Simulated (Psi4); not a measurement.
**SO2F2 (sulfuryl fluoride): B3LYP/6-311+G(d,p)**

Aim: the vertical singlet–triplet gap of SO2F2 (sulfuryl fluoride) at B3LYP/6-311+G**, from 2 runs. 

The calculation is run with Psi4 1.11.

1 further run of the same task is left out (set aside as unsound or not needed).

**Measured values to compare with.**

From NIST CCCBDB, for the gas: dipole moment 1.12 D.

The results are compared with them further down.

### Step 1. The structure to begin with

SO2F2 has 5 atoms, charge 0, and is taken as a singlet. As SMILES, `O=S(=O)(F)F`. The coordinates come from a PBE0-D4/def2-TZVP relaxation.

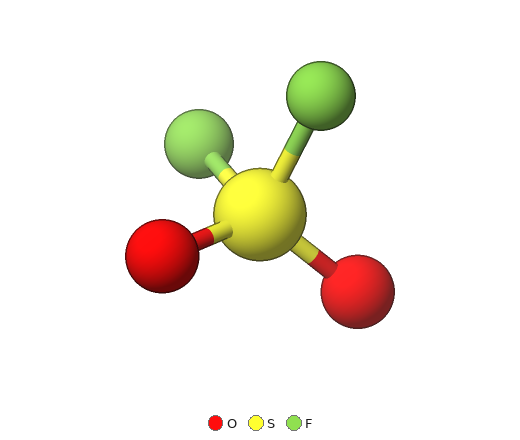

The structure, seen from a chosen angle (oxygen red, sulfur yellow, fluorine green).

### Step 2. The energy at B3LYP/6-311+G(d,p)

f2o2s.in reads:

```
memory 1600 MB

molecule {
  O     -0.388200    -0.151100     1.421700
  S      0.070900    -0.096900     0.095900
  O      1.129600    -0.862200    -0.418700
  F     -1.140900    -0.267600    -0.837400
  F      0.328600     1.377800    -0.261400
  symmetry c1
  no_reorient
  no_com
}

set puream true
set e_convergence 1e-09
set d_convergence 1e-08
set scf_type pk
set dft_radial_points 99
set dft_spherical_points 590

e, wfn = energy("b3lyp/6-311+G**", return_wfn=True)
oeprop(wfn, "WIBERG_LOWDIN_INDICES", "MAYER_INDICES", "MULLIKEN_CHARGES", title="B3LYP")
print_variables()
```

Started as:

```console
$ psi4 f2o2s.in f2o2s.out -n 1
```

f2o2s.out:

```text
[...]
  Running in c1 symmetry.
[...]
  Nuclear repulsion =  291.836081150759412
[...]
  Multiplicity = 1
[...]
  Nalpha       = 25
  Nbeta        = 25
[...]
    Number of basis functions: 118
[...]
   @RKS iter   1:  -748.00390102595441    8.78719e-01   9.03035e-03 DIIS/ADIIS
[...]
   @RKS iter  13:  -748.36807927864663    4.54747e-13   6.37446e-10 DIIS
[...]
    Orbital Energies [Eh]
    ---------------------
    Doubly Occupied:
       1A    -89.193820     2A    -24.785748     3A    -24.785731
       4A    -19.201439     5A    -19.201424     6A     -8.252063
       7A     -6.216182     8A     -6.215187     9A     -6.211821
      10A     -1.391481    11A     -1.315485    12A     -1.187975
      13A     -1.121790    14A     -0.755284    15A     -0.674114
      16A     -0.605057    17A     -0.594579    18A     -0.547125
      19A     -0.541320    20A     -0.517062    21A     -0.497800
      22A     -0.454846    23A     -0.442902    24A     -0.401467
      25A     -0.385988
[...]
  @RKS Final Energy:  -748.36807927864663
   => Energetics <=
    Nuclear Repulsion Energy =            291.8360811507594121
    One-Electron Energy =               -1612.4859656154553704
    Two-Electron Energy =                 623.9529272303257130
    DFT Exchange-Correlation Energy =     -51.6711220442763093
    Empirical Dispersion Energy =           0.0000000000000000
    VV10 Nonlocal Energy =                  0.0000000000000000
    Total Energy =                       -748.3680792786466327
[...]
 Multipole Moments:
 ------------------------------------------------------------------------------------
     Multipole            Electronic (a.u.)      Nuclear  (a.u.)        Total (a.u.)
 ------------------------------------------------------------------------------------
 L = 1.  Multiply by 2.5417464519 to convert [e a0] to [Debye]
 Dipole X            :          0.2928057           -0.4631719           -0.1703662
 Dipole Y            :         -0.4002860            0.6330583            0.2327723
 Dipole Z            :          0.3944896           -0.6251214           -0.2306318
 Magnitude           :                                                    0.3693218
[...]
  Mulliken Charges: (a.u.)
   Center  Symbol    Alpha    Beta     Spin     Total
       1     O     4.09897  4.09897  0.00000 -0.19794
       2     S     7.70783  7.70783  0.00000  0.58434
       3     O     4.09893  4.09893  0.00000 -0.19786
       4     F     4.54712  4.54712  0.00000 -0.09425
       5     F     4.54714  4.54714  0.00000 -0.09429
   Total alpha = 25.00000, Total beta = 25.00000, Total charge =  0.00000
  Mayer Bond Indices:
[...]
```

Run time: 11 s. Hardware: 1 thread of Intel Xeon 6975P-C (Granite Rapids), shared host; peak memory 0.7 GiB.

### Step 3. The triplet: energy and forces at UB3LYP/6-311+G(d,p)

input.inp reads:

```
memory 1600 MB

molecule system {
  0 3
  O
  S 1 1.404085
  O 2 1.404045 1 124.86098
  F 2 1.539041 3 108.11909 1 -128.79758
  F 2 1.539095 3 108.11494 4 -102.40338
  units angstrom
  symmetry c1
  no_reorient
  no_com
}

set {
  reference uks
  puream true
  e_convergence 1e-09
  d_convergence 1e-08
  scf_type pk
  dft_radial_points 99
  dft_spherical_points 590
  maxiter 100
}

e, wfn = gradient('b3lyp/6-311+G**', return_wfn=True)
oeprop(wfn, 'DIPOLE', 'WIBERG_LOWDIN_INDICES', 'LOWDIN_CHARGES')
```

Started as:

```console
$ psi4 -n 1 input.inp input.out
```

input.out:

```text
[...]
  Running in c1 symmetry.
[...]
  Nuclear repulsion =  291.836095137060738
[...]
  Multiplicity = 3
[...]
  Nalpha       = 26
  Nbeta        = 24
[...]
    Number of basis functions: 118
[...]
   @UKS iter   1:  -747.84569401715169    1.03693e+00   7.29576e-03 DIIS/ADIIS
[...]
   @UKS iter  17:  -748.08467128691461   -3.29692e-12   2.61199e-09 DIIS
[...]
   @S^2 Observed:                2.010611058E+00
[...]
    Orbital Energies [Eh]
    ---------------------
    Alpha Occupied:
       1A    -89.173104     2A    -24.771750     3A    -24.771712
       4A    -19.273121     5A    -19.273096     6A     -8.238895
       7A     -6.199756     8A     -6.199429     9A     -6.198767
      10A     -1.393138    11A     -1.309325    12A     -1.240093
      13A     -1.192279    14A     -0.769647    15A     -0.678156
      16A     -0.651734    17A     -0.624886    18A     -0.556917
      19A     -0.545382    20A     -0.543705    21A     -0.526183
      22A     -0.519940    23A     -0.474160    24A     -0.472994
      25A     -0.452905    26A     -0.117583
    Alpha Virtual:
[...]
  @UKS Final Energy:  -748.08467128691461
   => Energetics <=
    Nuclear Repulsion Energy =            291.8360951370607381
    One-Electron Energy =               -1611.6452564660373810
    Two-Electron Energy =                 623.3708296353418064
    DFT Exchange-Correlation Energy =     -51.6463395932798122
    Empirical Dispersion Energy =           0.0000000000000000
    VV10 Nonlocal Energy =                  0.0000000000000000
    Total Energy =                       -748.0846712869146131
[...]
  -Total Gradient:
     Atom            X                  Y                   Z
    ------   -----------------  -----------------  -----------------
       1       -0.000023907462     0.012766502020     0.178346415211
       2        0.000051960502    -0.024642369356    -0.012872894724
       3       -0.000025486881     0.153640828813    -0.091465836795
       4       -0.083743165779    -0.070888068516    -0.037000828491
       5        0.083741043808    -0.070908054702    -0.037020262915
[...]
 Multipole Moments:
 ------------------------------------------------------------------------------------
     Multipole            Electronic (a.u.)      Nuclear  (a.u.)        Total (a.u.)
 ------------------------------------------------------------------------------------
 L = 1.  Multiply by 2.5417464519 to convert [e a0] to [Debye]
 Dipole X            :          0.0001841            0.0000261            0.0002102
 Dipole Y            :          1.3994447           -1.4371781           -0.0377334
 Dipole Z            :          0.7305369           -0.7503155           -0.0197787
 Magnitude           :                                                    0.0426034
[...]
```

Run time: 26 s. Hardware: 1 thread of Intel Xeon 6975P-C (Granite Rapids), shared host; peak memory 0.7 GiB.

### Step 4. What came out

At B3LYP/6-311+G**:

```
                                        quantity          value
                           singlet: total energy  -748.36808 Eh
                          singlet: dipole moment         0.94 D
                            singlet: HOMO energy      -10.50 eV
                            singlet: LUMO energy       -1.10 eV
                          singlet: HOMO–LUMO gap        9.40 eV
                           triplet: total energy  -748.08467 Eh
                          triplet: dipole moment         0.11 D
     triplet: HOMO energy (highest over α and β)       -3.20 eV
                                   triplet: ⟨S²⟩          2.011
               triplet: largest force on an atom     9.195 eV/Å
vertical energy of the triplet above the singlet       7.712 eV
```

**Reading.** At this shape the triplet lies 7.71 eV (744 kJ/mol) above the singlet. Mulliken charges (singlet) run from -0.20 on O1 to +0.58 on S2; in a basis this large or diffuse they mean little. At B3LYP/6-311+G**: The measured dipole moment is 1.12 D (NIST CCCBDB); the computed value is 0.18 D (16 %) too low.
